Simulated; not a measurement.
Run report: Mg$_{12}$SO$_{12}$, geometry relaxation (part 1 of 4)

The run: geometry relaxation of Mg$_{12}$SO$_{12}$ (slab, 25 atoms in the cell). Method and program: DFT PBE, scalar-relativistic, plane waves, PAW, PAW set soft_1, spin-polarised.

The structure derives from an entry of the Crystallography Open Database. The input holds or restrains some coordinates. Forces given for the steps count only the free coordinates. Figures and captions count atoms from 1; the log counts them from 0 in places.

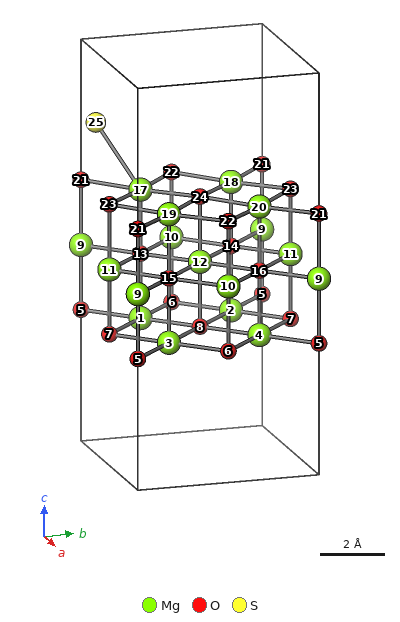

*The starting structure (ball-and-stick view of the cell of the calculation, with the vacuum cut short, seen slightly off an axis; atoms are numbered from 1 in the order of the input). An atom can appear more than once, as a periodic image.*

Input:
```yaml
crystal:
  lattice:
    - [6.0171792582, 0.0, 0.0]
    - [0.0, 6.0171792582, 0.0]
    - [0.0, 0.0, 19.7799623436]
  atoms:
    - { symbol: Mg, position: [0.25, 0.25, 0.2022248541] }
    - { symbol: Mg, position: [0.25, 0.75, 0.2022248541] }
    - { symbol: Mg, position: [0.75, 0.25, 0.2022248541] }
    - { symbol: Mg, position: [0.75, 0.75, 0.2022248541] }
    - { symbol: O, position: [0.0, 0.0, 0.2022248541] }
    - { symbol: O, position: [0.0, 0.5, 0.2022248541] }
    - { symbol: O, position: [0.5, 0.0, 0.2022248541] }
    - { symbol: O, position: [0.5, 0.5, 0.2022248541] }
    - { symbol: Mg, position: [0.0, 0.0, 0.3100331119] }
    - { symbol: Mg, position: [0.0, 0.5, 0.3100331119] }
    - { symbol: Mg, position: [0.5, 0.0, 0.3100331119] }
    - { symbol: Mg, position: [0.5, 0.5, 0.3100331119] }
    - { symbol: O, position: [0.25, 0.25, 0.309540924] }
    - { symbol: O, position: [0.25, 0.75, 0.309540924] }
    - { symbol: O, position: [0.75, 0.25, 0.309540924] }
    - { symbol: O, position: [0.75, 0.75, 0.309540924] }
    - { symbol: Mg, position: [0.25, 0.25, 0.4161289122] }
    - { symbol: Mg, position: [0.25, 0.75, 0.4161289122] }
    - { symbol: Mg, position: [0.75, 0.25, 0.4161289122] }
    - { symbol: Mg, position: [0.75, 0.75, 0.4161289122] }
    - { symbol: O, position: [0.0, 0.0, 0.4186035443] }
    - { symbol: O, position: [0.0, 0.5, 0.4186035443] }
    - { symbol: O, position: [0.5, 0.0, 0.4186035443] }
    - { symbol: O, position: [0.5, 0.5, 0.4186035443] }
    - { symbol: S, position: [0.0625, 0.0625, 0.5175169331], spin: 2.0 }
basis:
  ecutwfc: 420
kpoints:
  mp_grid: { grid: [5, 5, 1] }
hamiltonian:
  xc: pbe
  pseudopotentials: { kind: paw, paw: { folder: soft_1 } }
scf:
  occupations: { method: gaussian, width: 0.05 }
output:
  forces: true
  eigenvalues: true
  populations: true
  write_density: true
  write_potential: true
  elf: true
  volumetric_format: npy
magnetization:
  spin_polarized: true
relax:
  adjacent_minimum: "off"
  f_tol: 0.025
  max_steps: 16
  constraints:
    - { sites: [0, 1, 2, 3, 4, 5, 6, 7, 8, 9, 10, 11, 12, 13, 14, 15, 16, 17, 18, 19, 20, 21, 22, 23] }
    - { sites: [24], fix: xy }
efield:
  axis: 3
  dipole_correction: true
  ramp_width: 0.04
```

Launch command:
```bash
dft run input.yaml --threads 8 --pin off --max-ram 22528MiB --backend cpu --events-out ev --progress --plain --runs-dir out
```

Log:
```
Engine: dft, aarch64-unknown-linux-gnu
Pseudopotentials: kind: paw
Pseudopotential: Mg, paw, valence charge 10, recommended cutoff 420 eV (normal), [file]
Pseudopotential: O, paw, valence charge 6, recommended cutoff 420 eV (normal), [file]
Pseudopotential: S, paw, valence charge 6, recommended cutoff 420 eV (normal), [file]
Functional definition: PBE
  parameter kappa = 0.804
  parameter beta = 0.06672455060314922
  exchange = pbe_x(kappa = kappa, mu = beta*pi^2/3)
  correlation = pbe_c(beta = beta)
Crystal: 25 atoms, lattice volume = 716.162 Å³
Basis set: ecut = 420 eV, 13951 PW (Γ), exchange–correlation on 90×90×270 points (8 copies of the dense FFT grid, shifted against one another)
Bands: 125, of which v1, the nominal top of the filled ones, is band 99 counted from 1 (98 counted from 0)
Symmetry: 2 space group operations
k-points: 9 of 25 (time reversal used)
Non-local potential: Mg, projectors of the file, l = 0: 3, l = 1: 2, l = 2: 1
Non-local potential: O, projectors of the file, l = 0: 2, l = 1: 2, l = 2: 1
Non-local potential: S, projectors of the file, l = 0: 2, l = 1: 2, l = 2: 1
PAW form: soft (Blöchl's): semilocal exchange-correlation on the pseudo side does not see the compensation charge
PAW one-centre angular grid: Mg, 110 points (default); XC on 64 Gauss nodes
PAW one-centre angular grid: O, 110 points (default); XC on 64 Gauss nodes
PAW one-centre angular grid: S, 110 points (default); XC on 64 Gauss nodes
Initial density: superposition of atomic densities (neutral atoms: chi_scale 0, normalization atom)
Starting moments: Σ|m| = 2 μB on 1 of 25 sites
Initial wavefunctions: pseudopotential atomic-orbital guess
Functional: x = pbe(κ = 0.804, μ = 0.2195149727645171), c = pbe(β = 0.06672455060314922)
SCF iter   1: F=—  HF=-30848.108529 eV  |F-HF|=—  |Δ(HF+E_count)|=         —  Δρ=5.02e-2 (↑5.02e-2 ↓5.02e-2)  dr2=7.96e1  dr2_m=6.65e-1  M=0.000 μB ∫|m|=0.345 μB  β_m=0.30  ethr=3.10e-3  p=-0.000 e·Å  D=-2.18e-7 V/Å  ΔV_dip=0.00 eV  dr2_dipole=1.61e-2  V_vac-E_F(+/−)=6.96/6.96 eV  ⟨swp⟩=8.8  Hψ=10159  notcnv=0  defer=188
efield: sawtooth ramp at fractional position 0.8399 (placed from the atoms, in the widest stretch of the axis that holds none; the zero of the levels goes with the place), width 0.0400; the density the first Hamiltonian is built on has a dipole p = -0.000 e·Å; the dipole correction subtracts the counter field D = -2.18e-7 V/Å, which shifts the + side's vacuum level by +0.00 eV against the − side's; the planar-averaged density in the ramp window peaks in size at 1.1e-5 e/Å³
preconditioner: auto → Resta (q_TF=auto, 2.202 Å⁻¹)  ε∞=2.0  [insulator: Δε(μ)=0.200 eV  Ē_g=12.360 eV  σ=0.050 eV  W_gap=0.99  n_scr=128 (ndim 8)  ℏωp=12.3 eV  f_vac=0.561  D(μ)=0.03/eV (n_scr^D=0)  ε∞_Penn≈2.0  vacuum switching on, ρ_ref=1.1e-2 e/Å³]
spin=Collinear: Resta preconditioning applied to the charge; magnetization (m = ρ↑ − ρ↓) channel mixes plain (no charge-response kernel on spin).
SCF iter   2: F=—  HF=-30828.395362 eV  |F-HF|=—  |Δ(HF+E_count)|=    1.97e1  Δρ=1.81e-2 (↑1.73e-2 ↓1.81e-2)  dr2=1.11e1  dr2_m=3.45e-1  M=0.000 μB ∫|m|=0.306 μB  β_m=0.30  ethr=3.10e-3  p=-0.077 e·Å  D=-1.94e-2 V/Å  ΔV_dip=0.38 eV  dr2_dipole=8.60e-2  V_vac-E_F(+/−)=6.24/5.86 eV  ⟨swp⟩=3.2  Hψ=4195  notcnv=0  defer=369  κ⁻¹=1.0e0(r=1)
SCF iter   3: F=—  HF=-30826.116699 eV  |F-HF|=—  |Δ(HF+E_count)|=    2.28e0  Δρ=1.25e-2 (↑1.20e-2 ↓1.25e-2)  dr2=2.15e0  dr2_m=1.81e-1  M=0.000 μB ∫|m|=0.239 μB  β_m=0.30  ethr=3.10e-3  p=-0.294 e·Å  D=-7.44e-2 V/Å  ΔV_dip=1.47 eV  dr2_dipole=1.61e-2  V_vac-E_F(+/−)=5.80/4.33 eV  ⟨swp⟩=2.6  Hψ=3471  notcnv=0  defer=378  κ⁻¹=2.1e-2(r=2)
SCF iter   4: F=—  HF=-30825.879068 eV  |F-HF|=—  |Δ(HF+E_count)|=   2.38e-1  Δρ=5.72e-3 (↑5.72e-3 ↓5.70e-3)  dr2=3.93e-1  dr2_m=9.55e-2  M=0.000 μB ∫|m|=0.189 μB  β_m=0.30  ethr=1.09e-3  p=-0.444 e·Å  D=-1.12e-1 V/Å  ΔV_dip=2.22 eV  dr2_dipole=9.90e-9  V_vac-E_F(+/−)=5.52/3.30 eV  ⟨swp⟩=3.2  Hψ=2742  notcnv=0  defer=372  κ⁻¹=3.9e-3(r=3)
SCF iter   5: F=—  HF=-30825.946215 eV  |F-HF|=—  |Δ(HF+E_count)|=   6.71e-2  Δρ=3.13e-3 (↑3.13e-3 ↓2.80e-3)  dr2=2.95e-2  dr2_m=5.08e-2  M=0.000 μB ∫|m|=0.151 μB  β_m=0.30  ethr=1.98e-4  p=-0.502 e·Å  D=-1.27e-1 V/Å  ΔV_dip=2.51 eV  dr2_dipole=1.01e-3  V_vac-E_F(+/−)=5.33/2.82 eV  ⟨swp⟩=3.4  Hψ=2955  notcnv=0  defer=372  κ⁻¹=2.6e-4(r=4)
SCF iter   6: F=—  HF=-30825.977702 eV  |F-HF|=—  |Δ(HF+E_count)|=   3.15e-2  Δρ=2.15e-3 (↑2.15e-3 ↓2.10e-3)  dr2=4.85e-3  dr2_m=2.79e-2  M=0.000 μB ∫|m|=0.120 μB  β_m=0.30  ethr=1.49e-5  p=-0.474 e·Å  D=-1.20e-1 V/Å  ΔV_dip=2.37 eV  dr2_dipole=1.15e-5  V_vac-E_F(+/−)=5.37/3.00 eV  ⟨swp⟩=2.3  Hψ=3055  notcnv=0  defer=372  κ⁻¹=8.8e-5(r=5)
SCF iter   7: F=—  HF=-30825.996594 eV  |F-HF|=—  |Δ(HF+E_count)|=   1.89e-2  Δρ=1.59e-3 (↑1.59e-3 ↓1.56e-3)  dr2=1.18e-3  dr2_m=1.55e-2  M=0.000 μB ∫|m|=0.096 μB  β_m=0.30  ethr=2.45e-6  p=-0.480 e·Å  D=-1.21e-1 V/Å  ΔV_dip=2.40 eV  dr2_dipole=4.61e-6  V_vac-E_F(+/−)=5.35/2.95 eV  ⟨swp⟩=2.2  Hψ=2944  notcnv=0  defer=372
Mixer restart at iter 7: flushing history
spin-set hold released at iteration 7 (site moments contracting): the magnetisation degrees of freedom join the quasi-Newton model from the next iteration; the mixer history was flushed
SCF iter   8: F=—  HF=-30826.004940 eV  |F-HF|=—  |Δ(HF+E_count)|=   8.35e-3  Δρ=1.19e-3 (↑1.19e-3 ↓1.16e-3)  dr2=5.44e-4  dr2_m=8.73e-3  M=0.000 μB ∫|m|=0.077 μB  β_m=0.65  ethr=5.97e-7  p=-0.481 e·Å  D=-1.22e-1 V/Å  ΔV_dip=2.40 eV  dr2_dipole=5.61e-7  V_vac-E_F(+/−)=5.36/2.95 eV  ⟨swp⟩=2.9  Hψ=2990  notcnv=0  defer=372
density mixer auto → msr1: gapped (density of states about μ 0.12 of a free-electron gas's, 128 screened modes)
SCF iter   9: F=—  HF=-30826.016184 eV  |F-HF|=—  |Δ(HF+E_count)|=   1.12e-2  Δρ=3.22e-4 (↑1.46e-4 ↓3.22e-4)  dr2=8.42e-4  dr2_m=2.13e-4  M=0.000 μB ∫|m|=0.019 μB  β_m=0.61  ethr=2.75e-7  p=-0.481 e·Å  D=-1.22e-1 V/Å  ΔV_dip=2.40 eV  dr2_dipole=2.29e-5  V_vac-E_F(+/−)=5.36/2.95 eV  ⟨swp⟩=4.0  Hψ=4470  notcnv=0  defer=372
SCF iter  10: F=—  HF=-30826.016167 eV  |F-HF|=—  |Δ(HF+E_count)|=   1.69e-5  Δρ=1.82e-4 (↑1.82e-4 ↓9.26e-5)  dr2=1.02e-4  dr2_m=1.14e-4  M=0.000 μB ∫|m|=0.014 μB  β_m=0.75  ethr=2.75e-7  p=-0.484 e·Å  D=-1.22e-1 V/Å  ΔV_dip=2.42 eV  dr2_dipole=3.66e-6  V_vac-E_F(+/−)=5.36/2.94 eV  ⟨swp⟩=2.4  Hψ=2924  notcnv=0  defer=372
SCF iter  11: F=—  HF=-30826.016294 eV  |F-HF|=—  |Δ(HF+E_count)|=   1.27e-4  Δρ=1.01e-4 (↑6.59e-5 ↓1.01e-4)  dr2=1.09e-4  dr2_m=1.61e-5  M=0.000 μB ∫|m|=0.007 μB  β_m=0.62  ethr=5.14e-8  p=-0.483 e·Å  D=-1.22e-1 V/Å  ΔV_dip=2.41 eV  dr2_dipole=1.44e-6  V_vac-E_F(+/−)=5.36/2.94 eV  ⟨swp⟩=3.0  Hψ=3233  notcnv=0  defer=372
iter 12 did not close the SCF: its close was put off for a magnetic moment that had not settled (scf_convergence_deferred on its scf_iter line)
SCF iter  12: F=-30826.016286 eV  HF=-30826.016284 eV  |F-HF|=1.77e-6  |Δ(HF+E_count)|=   9.67e-6  Δρ=2.23e-5 (↑2.23e-5 ↓1.82e-5)  dr2=8.10e-7  dr2_m=2.55e-6  M=0.000 μB ∫|m|=0.004 μB  β_m=0.67  ethr=7.89e-9  p=-0.483 e·Å  D=-1.22e-1 V/Å  ΔV_dip=2.42 eV  dr2_dipole=6.76e-11  V_vac-E_F(+/−)=5.36/2.94 eV  ⟨swp⟩=30.8  Hψ=26975  notcnv=0
iter 13 did not close the SCF: its close was put off for a magnetic moment that had not settled (scf_convergence_deferred on its scf_iter line)
SCF iter  13: F=-30826.016288 eV  HF=-30826.016287 eV  |F-HF|=3.96e-7  |Δ(HF+E_count)|=   3.54e-6  Δρ=9.59e-6 (↑8.90e-6 ↓9.59e-6)  dr2=3.60e-7  dr2_m=4.61e-7  M=0.000 μB ∫|m|=0.003 μB  β_m=0.77  ethr=4.09e-10  p=-0.483 e·Å  D=-1.22e-1 V/Å  ΔV_dip=2.42 eV  dr2_dipole=2.98e-10  V_vac-E_F(+/−)=5.36/2.94 eV  ⟨swp⟩=10.0  Hψ=17494  notcnv=0
iter 14 did not close the SCF: its close was put off for a magnetic moment that had not settled (scf_convergence_deferred on its scf_iter line)
SCF iter  14: F=-30826.016288 eV  HF=-30826.016288 eV  |F-HF|=3.36e-8  |Δ(HF+E_count)|=   9.31e-7  Δρ=6.62e-6 (↑6.62e-6 ↓6.47e-6)  dr2=2.99e-7  dr2_m=1.96e-7  M=0.000 μB ∫|m|=0.002 μB  β_m=0.83  ethr=1.82e-10  p=-0.483 e·Å  D=-1.22e-1 V/Å  ΔV_dip=2.42 eV  dr2_dipole=2.17e-10  V_vac-E_F(+/−)=5.36/2.94 eV  ⟨swp⟩=9.0  Hψ=15952  notcnv=0
iter 15 did not close the SCF: its close was put off for a magnetic moment that had not settled (scf_convergence_deferred on its scf_iter line)
SCF iter  15: F=-30826.016289 eV  HF=-30826.016289 eV  |F-HF|=4.54e-8  |Δ(HF+E_count)|=   4.94e-7  Δρ=3.39e-6 (↑3.39e-6 ↓2.80e-6)  dr2=4.31e-8  dr2_m=5.93e-8  M=0.000 μB ∫|m|=0.001 μB  β_m=0.92  ethr=1.51e-10  p=-0.483 e·Å  D=-1.22e-1 V/Å  ΔV_dip=2.42 eV  dr2_dipole=1.29e-9  V_vac-E_F(+/−)=5.36/2.94 eV  ⟨swp⟩=9.0  Hψ=15682  notcnv=0
SCF iter  16: F=-30826.016289 eV  HF=-30826.016289 eV  |F-HF|=5.20e-9  |Δ(HF+E_count)|=   1.98e-7  Δρ=1.48e-6 (↑1.24e-6 ↓1.48e-6)  dr2=9.24e-9  dr2_m=9.83e-9  M=0.000 μB ∫|m|=0.000 μB  ethr=2.18e-11  p=-0.483 e·Å  D=-1.22e-1 V/Å  ΔV_dip=2.42 eV  dr2_dipole=1.12e-11  V_vac-E_F(+/−)=5.36/2.94 eV  ⟨swp⟩=8.0  Hψ=15405  notcnv=0
WARN: the starting moments were not kept: the SCF closed with an absolute magnetisation of 3.6e-4 μB, where they sum to 2 μB in size (1 site). That is at most 0.1 of that sum. Measured as dr2_m measures the in/out step, that magnetisation stands 3.0e-8 eV from none, at or under the dr2_threshold of 1.6e-5 eV: it is no larger than a step whose dr2_m would equal this threshold. The system may hold no moment; this SCF shows only that its start led to no more than that. To try another start: raise the starting moments (crystal.atoms[].spin, magnetization.per_species, magnetization.initial_magnetization, or on a non-collinear deck that types none of these the spinor_matrix: blocks that start its atoms; where the total moment is fixed, keep their sum and leave initial_magnetization as it is; typed ones take the place of any that the run laid by itself, positive ones on a crystal's lanthanoids without a Hubbard term where scf.initial_density.shell_occupations: [] is typed) or, if the notice of its spin-set hold's release reads "site moments contracting" or "site moments show no strong build", lengthen the hold (scf.mixing.spin_hold: { on: { confirm: 4 } }). Each may lead to a state that holds a moment. A second SCF, from the converged charge density, with the starting moments and any scf.initial_density.shell_occupations laid on it anew, would have followed, and was not run: the deck does not ask for one (magnetization.retry_lost_moments is false, the default). To let it run, set magnetization.retry_lost_moments: true and run the deck again, where that key's refused combinations let it; where memory then withholds it, that run's warning says so.
SCF 1 converged in 16 iterations: F = -30826.016289 eV  dr2 = 9.24e-9
  greatest PAW one-centre occupation: 1.000 electrons in one spin orbital (limit 2), on the Mg atom at site 10 (counted from 0), in its partial waves of l = 0
relax step   1: F+E_penalty+E_count = -30826.01628911 eV  Δ(F+E_penalty+E_count) = +0.000e0 eV  max|allowed force component| = 1.556e0 eV/Å  Δτ_max = 0.0000 Å  (16 SCF iters, dr2 threshold 1.56e-5 eV, accepted)
Initial density: handed on by an earlier stage of this run
Starting moments: Σ|m| = 2 μB on 1 of 25 sites; this step starts from the density that it was given
Initial wavefunctions: those handed on with the density
iter 1 solved again at ethr=1.79e-5 eV; its pass at ethr=3.10e-3 eV (dr2=3.55e-2 eV) is discarded
```

Run time: a run of the PBE relaxation behind this (25 atoms in its input) took 7.1 min of wall time on 8 threads of Arm Neoverse N1, with a peak memory of 3.7 GiB. The host was shared, so the time is rough. The program was a development build.
